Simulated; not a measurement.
**GaN (P6_3mc): Cd_Ga, q = 0**

How does the lattice of GaN (P6_3mc) respond to Cd_Ga at charge 0, and which states lie at the filling edge? The model is a cell of 72 host atoms with 1 Ga taken out and 1 Cd put in.

Calculated with an electronic-structure code; plane-wave PAW DFT, r2SCAN; relaxation and single points of a defect supercell.

### Step 1. The structure

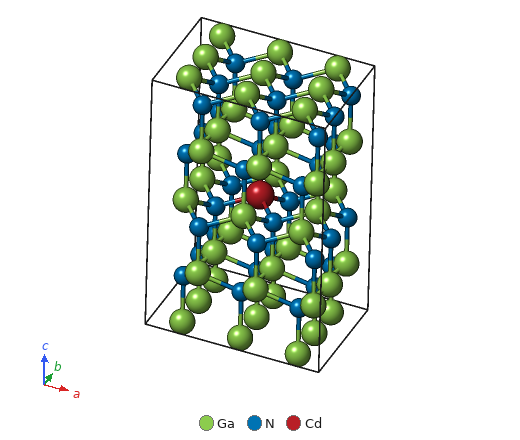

The cell as given, slightly off an axis (gallium green, nitrogen blue, cadmium red). Some periodic images of atoms are drawn too.

The cell holds 72 atoms: 35 Ga, 36 N and 1 Cd. Its edges and angles: a = 9.550 Å, b = 9.550 Å, c = 10.368 Å, α = 90.0°, β = 90.0°, γ = 120.0°. It derives from GaN (space group P6_3mc). Nearest the centre at fractional (0.444, 0.556, 0.500): Cd34 at 0.00 Å, N11 at 1.95 Å, N43 at 1.95 Å, N35 at 1.95 Å, N40 at 1.95 Å, Ga9 at 3.18 Å, Ga13 at 3.18 Å, Ga41 at 3.18 Å.

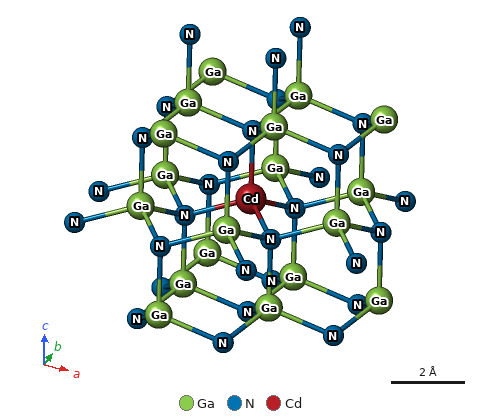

The atoms within 5 Å of the centre.

As a file:

```xyz
72
Lattice="9.5498 0.0000 0.0000 -4.7749 8.2704 0.0000 0.0000 0.0000 10.3677" Properties=species:S:1:pos:R:3 pbc="T T T"
Ga    1.5916    0.9189    2.5873
Ga    0.0000    1.8379    5.1792
N     1.5916    0.9189    4.5405
N     0.0000    1.8379    1.9486
Ga    1.5916    0.9189    7.7711
Ga    0.0000    1.8379   10.3630
N     1.5916    0.9189    9.7243
N     0.0000    1.8379    7.1324
Ga    0.0000    3.6757    2.5873
Ga   -1.5916    4.5947    5.1792
N     0.0000    3.6757    4.5405
N    -1.5916    4.5947    1.9486
Ga    0.0000    3.6757    7.7711
Ga   -1.5916    4.5947   10.3630
N     0.0000    3.6757    9.7243
N    -1.5916    4.5947    7.1324
Ga   -1.5916    6.4325    2.5873
Ga   -3.1833    7.3515    5.1792
N    -1.5916    6.4325    4.5405
N    -3.1833    7.3515    1.9486
Ga   -1.5916    6.4325    7.7711
Ga   -3.1833    7.3515   10.3630
N    -1.5916    6.4325    9.7243
N    -3.1833    7.3515    7.1324
Ga    4.7749    0.9189    2.5873
Ga    3.1833    1.8379    5.1792
N     4.7749    0.9189    4.5405
N     3.1833    1.8379    1.9486
Ga    4.7749    0.9189    7.7711
Ga    3.1833    1.8379   10.3630
N     4.7749    0.9189    9.7243
N     3.1833    1.8379    7.1324
Ga    3.1833    3.6757    2.5873
Cd    1.5916    4.5947    5.1792
N     3.1833    3.6757    4.5405
N     1.5916    4.5947    1.9486
Ga    3.1833    3.6757    7.7711
Ga    1.5916    4.5947   10.3630
N     3.1833    3.6757    9.7243
N     1.5916    4.5947    7.1324
Ga    1.5916    6.4325    2.5873
Ga    0.0000    7.3515    5.1792
N     1.5916    6.4325    4.5405
N     0.0000    7.3515    1.9486
Ga    1.5916    6.4325    7.7711
Ga    0.0000    7.3515   10.3630
N     1.5916    6.4325    9.7243
N     0.0000    7.3515    7.1324
Ga    7.9582    0.9189    2.5873
Ga    6.3665    1.8379    5.1792
N     7.9582    0.9189    4.5405
N     6.3665    1.8379    1.9486
Ga    7.9582    0.9189    7.7711
Ga    6.3665    1.8379   10.3630
N     7.9582    0.9189    9.7243
N     6.3665    1.8379    7.1324
Ga    6.3665    3.6757    2.5873
Ga    4.7749    4.5947    5.1792
N     6.3665    3.6757    4.5405
N     4.7749    4.5947    1.9486
Ga    6.3665    3.6757    7.7711
Ga    4.7749    4.5947   10.3630
N     6.3665    3.6757    9.7243
N     4.7749    4.5947    7.1324
Ga    4.7749    6.4325    2.5873
Ga    3.1833    7.3515    5.1792
N     4.7749    6.4325    4.5405
N     3.1833    7.3515    1.9486
Ga    4.7749    6.4325    7.7711
Ga    3.1833    7.3515   10.3630
N     4.7749    6.4325    9.7243
N     3.1833    7.3515    7.1324
```

Screening for the image-charge correction: ε∞ = (5.83, 5.83, 6.02), ε0 = (10.10, 10.10, 11.19), computed on the host (DFPT, PBEsol, on the r2SCAN cell), and a cell off the functional's own equilibrium shifts the ionic part.

The cell's shortest repeat is 9.5 Å.

Spin is on, and the cell's moment is fixed at 1 μB.

### Step 2. Geometry, r2SCAN

Random displacements of about 0.05 Å break the site symmetry at the start, so that the relaxation can reach a distorted minimum if there is one. Forces are taken at one point at (¼, ¼, ¼). The electron count is odd, so at least one spin is unpaired; this run locks the moment at 1 μB.

q0_M1.relax/input.yaml reads:

```yaml
crystal:
  lattice:
    - [3.18327254, 0.0, 0.0]
    - [-1.59163627, 2.75679489, 0.0]
    - [0.0, 0.0, 5.18383161]
  atoms:
    - { symbol: Ga, position: [0.66666667, 0.33333333, 0.49910624] }
    - { symbol: Ga, position: [0.33333333, 0.66666667, 0.99910624] }
    - { symbol: "N", position: [0.66666667, 0.33333333, 0.87589376] }
    - { symbol: "N", position: [0.33333333, 0.66666667, 0.37589376] }
  supercell: [3, 3, 2]
  defects: [{ substitution: { at: 33, symbol: Cd } }]
basis:
  ecutwfc: 500
  xc_grid: 2
hamiltonian:
  xc: r2scan
  pseudopotentials: { kind: paw, paw: { folder: soft_1 } }
kpoints:
  mp_grid: { grid: [1, 1, 1], shift: [0.25, 0.25, 0.25] }
magnetization:
  spin_polarized: true
  initial_magnetization: 1
  spin_locking: { lock_magnetization: hard }
scf:
  occupations: { method: fixed }
  max_iter: 100
output:
  forces: true
  charged_corrections: { epsilon: [5.83, 5.83, 6.02], static_epsilon: [10.1, 10.1, 11.19] }
relax:
  f_tol: 0.02
  max_steps: 80
  random_displacement: { amplitude: 0.05, seed: 2106 }
checkpoint:
  write: "../q0_M1.relax.run"
  compress: false
  write_wavefunctions: true
  write_every: 100000
```

Launch:

```console
> dft run input.yaml --threads 4 --pin off --max-ram 15073MiB --backend cpu --events-out ev --progress --plain --runs-dir out
```

Numbers of over 12 decimals in the logs are rounded to 6 here.

The log of the run:

```text
[... repeated set-up lines and file paths are left out, and long positions are rounded to six places ...]
Warning: This run holds its total moment fixed (magnetization.spin_locking.lock_magnetization: hard) and mixes its density by anderson or broyden (scf.mixing.algorithm, typed or taken by auto). [...]
Engine: dft, aarch64-unknown-linux-gnu
Pseudopotentials: kind: paw
Pseudopotential: Ga, paw, valence charge 13, recommended cutoff 500 eV (meta_gga), soft_1/Ga.paw
Pseudopotential: N, paw, valence charge 5, recommended cutoff 500 eV (meta_gga), soft_1/N.paw
Pseudopotential: Cd, paw, valence charge 20, recommended cutoff 500 eV (meta_gga), soft_1/Cd.paw
Functional definition: r2SCAN
  parameter k0 = 0.174
  parameter k1 = 0.065
  parameter a1 = 4.9479
  exchange = r2scan_x(k0 = k0, k1 = k1, a1 = a1)
  correlation = r2scan_c
Crystal: 72 atoms, lattice volume = 818.845 Å³
Basis set: ecut = 500 eV, 20899 PW (Γ), exchange–correlation on 144×144×160 points (8 copies of the dense FFT grid, shifted against one another)
Bands: 400, of which v1, the nominal top of the filled ones, is band 328 counted from 1 (327 counted from 0)
Symmetry: 1 space group operations
k-points: 1
Non-local potential: Ga, projectors of the file, l = 0: 2, l = 1: 2, l = 2: 3, l = 3: 1
Non-local potential: N, projectors of the file, l = 0: 2, l = 1: 2, l = 2: 1
Non-local potential: Cd, projectors of the file, l = 0: 3, l = 1: 2, l = 2: 2, l = 3: 1
PAW form: soft (Blöchl's): semilocal exchange-correlation on the pseudo side does not see the compensation charge
PAW frozen core: Ga, regenerated for the run's functional (the file was generated under x = pbe(κ = 0.804, μ = 0.219515), c = pbe(β = 0.066725))
PAW frozen core: N, regenerated for the run's functional (the file was generated under x = pbe(κ = 0.804, μ = 0.219515), c = pbe(β = 0.066725))
PAW frozen core: Cd, regenerated for the run's functional (the file was generated under x = pbe(κ = 0.804, μ = 0.219515), c = pbe(β = 0.066725))
PAW one-centre angular grid: Ga, 590 points (default); XC on 160 Gauss nodes
PAW one-centre angular grid: N, 302 points (default); XC on 160 Gauss nodes
PAW one-centre angular grid: Cd, 590 points (default); XC on 160 Gauss nodes
Initial density: superposition of atomic densities (chi_scale 0.1, normalization cell, long waves kept (reshape's long-wave potential 0.20 eV rms))
Starting moments: Σ|m| = 1 μB on 72 of 72 sites
Initial wavefunctions: pseudopotential atomic-orbital guess
Functional: x = r2scan, c = r2scan; τ floored in thin density (d = 2e-4 eV/Å³)
SCF iter   1: F=—  HF=-154838.361029 eV  |F-HF|=—  |Δ(HF+E_count)|=         —  Δρ=5.71e-2 (↑5.69e-2 ↓5.71e-2)  dr2=8.90e1  dr2_τ=2.55e0  dr2_m=2.87e-2  M=1.000 μB ∫|m|=1.033 μB  β_m=1.20  ethr=3.10e-3  ⟨swp⟩=4.0  Hψ=2130  notcnv=0  defer=136
preconditioner: auto → Resta (q_TF=auto, 2.629 Å⁻¹)  ε∞=4.5  [insulator: Δε(μ)=0.030 eV  Ē_g=17.727 eV  n_scr=236 (ndim 8)  ℏωp=33.0 eV  f_vac=0.000  ε∞_Penn≈4.5]
spin=Collinear: Resta preconditioning applied to the charge; magnetization (m = ρ↑ − ρ↓) channel mixes plain (no charge-response kernel on spin).
SCF iter   2: F=—  HF=-154823.912738 eV  |F-HF|=—  |Δ(HF+E_count)|=    1.44e1  Δρ=3.65e-2 (↑3.65e-2 ↓3.63e-2)  dr2=3.13e1  dr2_τ=1.38e-1  dr2_m=4.36e-2  M=1.000 μB ∫|m|=1.248 μB  β_m=1.20  ethr=3.10e-3  ⟨swp⟩=2.0  Hψ=1525  notcnv=0  defer=136  κ⁻¹=1.0e0(r=1)
SCF iter   3: F=—  HF=-154821.557509 eV  |F-HF|=—  |Δ(HF+E_count)|=    2.36e0  Δρ=1.72e-2 (↑1.71e-2 ↓1.72e-2)  dr2=5.32e0  dr2_τ=3.37e-2  dr2_m=1.77e-2  M=1.000 μB ∫|m|=1.273 μB  β_m=1.20  ethr=3.10e-3  ⟨swp⟩=2.0  Hψ=1317  notcnv=0  defer=133  κ⁻¹=8.7e-2(r=2)
SCF iter   4: F=—  HF=-154821.638095 eV  |F-HF|=—  |Δ(HF+E_count)|=   8.06e-2  Δρ=9.50e-3 (↑9.49e-3 ↓9.50e-3)  dr2=1.63e0  dr2_τ=1.66e-2  dr2_m=7.91e-3  M=1.000 μB ∫|m|=1.196 μB  β_m=1.20  ethr=8.12e-4  ⟨swp⟩=2.0  Hψ=881  notcnv=0  defer=140  κ⁻¹=1.4e-2(r=3)
SCF iter   5: F=—  HF=-154821.588484 eV  |F-HF|=—  |Δ(HF+E_count)|=   4.96e-2  Δρ=4.47e-3 (↑2.99e-3 ↓4.47e-3)  dr2=4.22e-1  dr2_τ=3.16e-3  dr2_m=1.41e-2  M=1.000 μB ∫|m|=1.192 μB  β_m=1.20  ethr=2.49e-4  ⟨swp⟩=2.0  Hψ=677  notcnv=0  defer=140  κ⁻¹=2.5e-3(r=4)
SCF iter   6: F=—  HF=-154821.587592 eV  |F-HF|=—  |Δ(HF+E_count)|=   8.92e-4  Δρ=2.37e-3 (↑2.30e-3 ↓2.37e-3)  dr2=1.65e-1  dr2_τ=1.12e-3  dr2_m=5.03e-4  M=1.000 μB ∫|m|=1.183 μB  β_m=1.20  ethr=6.44e-5  ⟨swp⟩=2.0  Hψ=1110  notcnv=0  defer=141  κ⁻¹=2.1e-3(r=5)
SCF iter   7: F=—  HF=-154821.620686 eV  |F-HF|=—  |Δ(HF+E_count)|=   3.31e-2  Δρ=2.85e-3 (↑1.48e-3 ↓2.85e-3)  dr2=9.04e-2  dr2_τ=2.03e-3  dr2_m=1.70e-2  M=1.000 μB ∫|m|=1.186 μB  β_m=1.20  ethr=2.53e-5  ⟨swp⟩=3.0  Hψ=1103  notcnv=0  defer=141  κ⁻¹=3.8e-4(r=6)
SCF iter   8: F=—  HF=-154821.631262 eV  |F-HF|=—  |Δ(HF+E_count)|=   1.06e-2  Δρ=1.91e-3 (↑1.20e-3 ↓1.91e-3)  dr2=4.70e-2  dr2_τ=6.21e-4  dr2_m=4.72e-3  M=1.000 μB ∫|m|=1.185 μB  β_m=1.20  ethr=1.38e-5  ⟨swp⟩=2.0  Hψ=1411  notcnv=0  defer=141  κ⁻¹=1.7e-4(r=7)
SCF iter   9: F=—  HF=-154821.636376 eV  |F-HF|=—  |Δ(HF+E_count)|=   5.11e-3  Δρ=1.02e-3 (↑1.01e-3 ↓1.02e-3)  dr2=1.44e-2  dr2_τ=8.68e-5  dr2_m=5.56e-5  M=1.000 μB ∫|m|=1.185 μB  β_m=1.20  ethr=7.17e-6  ⟨swp⟩=2.5  Hψ=1301  notcnv=0  defer=141  κ⁻¹=5.9e-5(r=8)
SCF iter  10: F=—  HF=-154821.644205 eV  |F-HF|=—  |Δ(HF+E_count)|=   7.83e-3  Δρ=4.96e-4 (↑4.22e-4 ↓4.96e-4)  dr2=3.64e-3  dr2_τ=4.83e-5  dr2_m=2.25e-4  M=1.000 μB ∫|m|=1.185 μB  β_m=1.20  ethr=2.21e-6  ⟨swp⟩=2.0  Hψ=1276  notcnv=0  defer=141  κ⁻¹=5.3e-5(r=8)
SCF iter  11: F=—  HF=-154821.645339 eV  |F-HF|=—  |Δ(HF+E_count)|=   1.13e-3  Δρ=1.59e-4 (↑1.23e-4 ↓1.59e-4)  dr2=3.28e-4  dr2_τ=8.38e-6  dr2_m=5.10e-5  M=1.000 μB ∫|m|=1.186 μB  β_m=1.20  ethr=5.55e-7  ⟨swp⟩=2.0  Hψ=1423  notcnv=0  defer=141  κ⁻¹=1.4e-4(r=8)
SCF iter  12: F=—  HF=-154821.645504 eV  |F-HF|=—  |Δ(HF+E_count)|=   1.65e-4  Δρ=1.13e-4 (↑7.37e-5 ↓1.13e-4)  dr2=1.93e-4  dr2_τ=2.35e-6  dr2_m=1.45e-5  M=1.000 μB ∫|m|=1.185 μB  β_m=1.20  ethr=5.01e-8  ⟨swp⟩=2.0  Hψ=1323  notcnv=0  defer=141  κ⁻¹=5.1e-5(r=8)
SCF iter  13: F=—  HF=-154821.645628 eV  |F-HF|=—  |Δ(HF+E_count)|=   1.24e-4  Δρ=4.83e-5 (↑4.61e-5 ↓4.83e-5)  dr2=3.17e-5  dr2_τ=6.18e-7  dr2_m=2.22e-6  M=1.000 μB ∫|m|=1.185 μB  β_m=1.20  ethr=2.95e-8  ⟨swp⟩=2.0  Hψ=1322  notcnv=0  defer=141  κ⁻¹=5.0e-5(r=8)
SCF iter  14: F=—  HF=-154821.645671 eV  |F-HF|=—  |Δ(HF+E_count)|=   4.28e-5  Δρ=3.68e-5 (↑3.29e-5 ↓3.68e-5)  dr2=1.49e-5  dr2_τ=2.26e-7  dr2_m=7.28e-7  M=1.000 μB ∫|m|=1.185 μB  β_m=1.20  ethr=1.53e-9  ⟨swp⟩=3.0  Hψ=2118  notcnv=0  κ⁻¹=1.1e-5(r=8)
[...]
SCF iter   3: F=—  HF=-154825.423162 eV  |F-HF|=—  |Δ(HF+E_count)|=   1.84e-3  Δρ=3.97e-4 (↑3.97e-4 ↓3.32e-4)  dr2=2.14e-3  dr2_τ=7.88e-5  dr2_m=5.65e-5  M=1.000 μB ∫|m|=1.220 μB  β_m=1.20  ethr=2.36e-6  ⟨swp⟩=2.0  Hψ=1290  notcnv=0  defer=141  κ⁻¹=1.8e-1(r=2)
SCF iter   4: F=—  HF=-154825.423594 eV  |F-HF|=—  |Δ(HF+E_count)|=   4.32e-4  Δρ=2.32e-4 (↑2.08e-4 ↓2.32e-4)  dr2=6.75e-4  dr2_τ=1.35e-5  dr2_m=4.15e-5  M=1.000 μB ∫|m|=1.219 μB  β_m=1.20  ethr=3.27e-7  ⟨swp⟩=2.0  Hψ=1324  notcnv=0  defer=135  κ⁻¹=7.3e-3(r=3)
SCF iter   5: F=—  HF=-154825.423747 eV  |F-HF|=—  |Δ(HF+E_count)|=   1.53e-4  Δρ=1.20e-4 (↑1.08e-4 ↓1.20e-4)  dr2=1.64e-4  dr2_τ=3.28e-6  dr2_m=4.84e-6  M=1.000 μB ∫|m|=1.219 μB  β_m=1.20  ethr=1.03e-7  ⟨swp⟩=2.0  Hψ=1324  notcnv=0  defer=132  κ⁻¹=1.7e-3(r=4)
SCF iter   6: F=—  HF=-154825.423876 eV  |F-HF|=—  |Δ(HF+E_count)|=   1.30e-4  Δρ=4.24e-5 (↑3.71e-5 ↓4.24e-5)  dr2=2.68e-5  dr2_τ=4.39e-7  dr2_m=1.53e-6  M=1.000 μB ∫|m|=1.219 μB  β_m=1.20  ethr=2.51e-8  ⟨swp⟩=2.0  Hψ=1323  notcnv=0  defer=132  κ⁻¹=2.2e-4(r=5)
SCF iter   7: F=—  HF=-154825.424431 eV  |F-HF|=—  |Δ(HF+E_count)|=   5.55e-4  Δρ=2.15e-5 (↑2.09e-5 ↓2.15e-5)  dr2=1.10e-5  dr2_τ=8.02e-8  dr2_m=6.08e-8  M=1.000 μB ∫|m|=1.219 μB  β_m=1.20  ethr=4.09e-9  ⟨swp⟩=2.0  Hψ=1323  notcnv=0  defer=132  κ⁻¹=5.3e-5(r=6)
SCF iter   8: F=—  HF=-154825.424435 eV  |F-HF|=—  |Δ(HF+E_count)|=   3.89e-6  Δρ=8.02e-6 (↑7.47e-6 ↓8.02e-6)  dr2=1.40e-6  dr2_τ=1.44e-8  dr2_m=7.24e-8  M=1.000 μB ∫|m|=1.219 μB  β_m=1.20  ethr=1.68e-9  ⟨swp⟩=2.0  Hψ=1323  notcnv=0  defer=132  κ⁻¹=1.3e-5(r=7)
SCF iter   9: F=—  HF=-154825.424435 eV  |F-HF|=—  |Δ(HF+E_count)|=   9.78e-8  Δρ=4.37e-6 (↑4.19e-6 ↓4.37e-6)  dr2=4.01e-7  dr2_τ=3.31e-9  dr2_m=2.83e-9  M=1.000 μB ∫|m|=1.219 μB  β_m=1.20  ethr=2.14e-10  ⟨swp⟩=2.0  Hψ=1321  notcnv=0  defer=132  κ⁻¹=3.0e-6(r=8)
SCF iter  10: F=—  HF=-154825.424435 eV  |F-HF|=—  |Δ(HF+E_count)|=   1.52e-7  Δρ=2.16e-6 (↑2.03e-6 ↓2.16e-6)  dr2=7.10e-8  dr2_τ=1.33e-9  dr2_m=3.91e-9  M=1.000 μB ∫|m|=1.219 μB  β_m=1.20  ethr=1.53e-11  ⟨swp⟩=1.0  Hψ=2131  notcnv=0  κ⁻¹=3.0e-6(r=8)
SCF iter  11: F=-154825.424435 eV  HF=-154825.424435 eV  |F-HF|=3.32e-8  |Δ(HF+E_count)|=   5.60e-8  Δρ=1.38e-6 (↑1.29e-6 ↓1.38e-6)  dr2=3.30e-8  dr2_τ=4.30e-10  dr2_m=6.50e-10  M=1.000 μB ∫|m|=1.219 μB  ethr=1.08e-11  ⟨swp⟩=3.0  Hψ=2116  notcnv=0
SCF 6 converged in 11 iterations: F = -154825.424435 eV  dr2 = 3.30e-8
relax step   6: F+E_penalty+E_count = -154825.42443522 eV  Δ(F+E_penalty+E_count) = -4.220e-3 eV  max|allowed force component| = 1.831e-2 eV/Å  Δτ_max = 0.0176 Å  (11 SCF iters, accepted)
NSCF: frozen V_eff on 1 k-points
the band table was solved once a step of the walk had ended and its energy, with any forces and stress, was formed, with the checks that follow a solve (2982 applications of the Hamiltonian). They found nothing against the state; [...]
iter 1 solved again at ethr=5.04e-12 eV; its pass at ethr=3.10e-3 eV (dr2=3.30e-8 eV) is discarded
SCF iter   1: F=—  HF=-154825.424435 eV  |F-HF|=—  |Δ(HF+E_count)|=         —  Δρ=1.38e-6 (↑1.29e-6 ↓1.38e-6)  dr2=3.30e-8  dr2_τ=4.30e-10  dr2_m=6.51e-10  M=1.000 μB ∫|m|=1.219 μB  β_m=1.20  ethr=5.04e-12  ⟨swp⟩=2.5  Hψ=2858  notcnv=0
SCF iter   2: F=-154825.424435 eV  HF=-154825.424435 eV  |F-HF|=2.00e-8  |Δ(HF+E_count)|=   2.05e-8  Δρ=9.51e-7 (↑9.51e-7 ↓9.46e-7)  dr2=1.74e-8  dr2_τ=1.89e-10  dr2_m=4.45e-11  M=1.000 μB ∫|m|=1.219 μB  ethr=5.03e-12  ⟨swp⟩=2.0  Hψ=1463  notcnv=0
SCF 7 converged in 2 iterations: F = -154825.424435 eV  dr2 = 1.74e-8
NSCF: frozen V_eff on 1 k-points
the band table was solved once a step of the walk had ended and its energy, with any forces and stress, was formed, with the checks that follow a solve (2253 applications of the Hamiltonian). They found nothing against the state; [...]
SCF converged after 2 iterations
Stability not checked: this state was not tested for a lower state beside it, because the mixer in use, unlike msr1, does not test its closes by its own steps (another_mixer; see scf.mixing.algorithm and scf.lower_state_search)
Magnetization: 1.0000 μB (328.0000 up, 327.0000 down)
Absolute magnetization: 1.2237 μB (∫|ρ↑−ρ↓|, with the PAW one-centre terms)
Spin contamination: 0.0058 ħ² per cell (⟨S²⟩ above its minimum at these occupations)
Per-site moments (μB) at R_I (Å): [(-3.074089552948405e-5, 0.799433), (0.00053979, 0.781962), (0.011502, 0.799323), [... 69 left out ...]
Free energy (F): -154825.424435 eV
Harris-Foulkes:  -154825.424435 eV  (|F-HF|=2.00e-8)
Internal energy: -154825.424435 eV  (E = F + TS)
E sigma→0 (E₀):  -154825.424435 eV
Fermi energy:    9.511377 (↑ 9.450624, ↓ 9.511377) eV
--- Per-component energies (eV) ---
  E_band       = -890.206250
  E_kinetic    = 8994.079481
  E_local      = -52730.990953  (includes V_loc(G=0)·N_el)
  E_nonlocal   = -1697.697160
  E_hartree    = 32943.600547
  E_xc         = -4266.517844
  E_vxc        = -5206.334619  (∫ρ·V_xc dr)
  E_paw        = -79200.870980  (= ΣΔE_a)
  E_vpaw       = -16423.372933  (= ΣTr[D̂ρ^β])
  E_aug_tail   = 0.000843  (compensation charges beyond the density's cutoff)
  E_vtau       = 286.908832  (kinetic-family band-sum trace: ∫τ·v_τ [+ j·A + Jᵃ·Aᵃ] dr)
  E_ewald      = -58842.541985
  E_core_change = -24.486384  (= ΣΔE_core)
  E_smearing   = -0.000000  (= −TS)
  E_closure    = -0.000000  (closes the sum)
  Σ components = -154825.424435   (vs F -154825.424435, Δ=0.00e0)
--- Forces (eV/Å), atoms counted from 1 ---
  atom   1  Ga     0.00369566    -0.00085946    -0.00119445
  atom   2  Ga    -0.00807052     0.00393815     0.00182622
  [... 6 atoms left out ...]
  atom   9  Ga    -0.00825023    -0.00018643     0.00723606
  [... 1 atom left out ...]
  atom  11  N      0.00038707     0.00189613     0.00450170
  [... 1 atom left out ...]
  atom  13  Ga     0.00265888     0.00826362    -0.00573302
  [... 19 atoms left out ...]
  atom  33  Ga    -0.00224079    -0.00134740    -0.00420168
  atom  34  Cd    -0.00711144     0.00775759     0.00074805
  atom  35  N     -0.00488628     0.00233673     0.00650989
  [... 4 atoms left out ...]
  atom  40  N      0.00350050    -0.00311076     0.00756612
  atom  41  Ga    -0.00640705     0.01137827     0.01008509
  [... 1 atom left out ...]
  atom  43  N     -0.00149957    -0.00339258     0.00429740
  [... 1 atom left out ...]
  atom  45  Ga    -0.00911629    -0.00843395    -0.01164972
  [... 27 atoms left out ...]
  max |Σ_I F_I| component: 8.99e-3 eV/Å
--- Band table (eV) ---
  k-point 0 ↑: bands = ["-93.9335", "-54.1724", "-54.0825", "-54.0345", [... 392 left out ...] "18.8186", "18.8530", "18.9547", "19.1182"]
  k-point 0 ↓: bands = ["-93.8786", "-54.0936", "-54.0361", "-54.0012", [... 392 left out ...] "18.8458", "18.8705", "18.9888", "19.1316"]
--- Relaxed structure (6 steps of the walk, 5 accepted, 0 SCFs on fresh bases) ---
  F+E_penalty+E_count = -154825.42443522 eV   max|allowed force component| = 1.831e-2 eV/Å
  atoms:
    - { symbol: Ga, position: [0.221845, 0.110342, 0.249415] }
    - { symbol: Ga, position: [0.107996, 0.220470, 0.499872] }
    [... 6 atoms left out ...]
    - { symbol: Ga, position: [0.218927, 0.441894, 0.246454] }
    [... 1 atom left out ...]
    - { symbol: N, position: [0.198025, 0.431447, 0.429837] }
    [... 1 atom left out ...]
    - { symbol: Ga, position: [0.221059, 0.442816, 0.753758] }
    [... 19 atoms left out ...]
    - { symbol: Ga, position: [0.556725, 0.442765, 0.244781] }
    - { symbol: Cd, position: [0.442371, 0.557166, 0.502536] }
    - { symbol: N, position: [0.567311, 0.432136, 0.429959] }
    [... 4 atoms left out ...]
    - { symbol: N, position: [0.444881, 0.554872, 0.709519] }
    - { symbol: Ga, position: [0.557632, 0.780551, 0.246519] }
    [... 1 atom left out ...]
    - { symbol: N, position: [0.568076, 0.801541, 0.429892] }
    [... 1 atom left out ...]
    - { symbol: Ga, position: [0.556902, 0.778650, 0.753817] }
    [... 27 atoms left out ...]
```

Elapsed: 8 min, on 4 threads of Arm Neoverse V2, shared host; peak memory 4.8 GiB; 32 min of CPU time.

[end of part 1 of 2]

[Logs are printed without paths, hosts, clocks, repeated set-up lines and the standing remarks that a program may print on its own settings, such as how far it seeks lower states.]

[Hosts, paths, dates, database ids (printed as entryN), source tags and the programs' standing remarks are cut or masked in the printed files.]

[A defect's name tells the site on which it was built; relaxed atoms can leave that site.]

[For some hosts the program warned that the k-mesh of the response run may be too coarse for force constants and the static dielectric constant; such warnings are not shown here.]
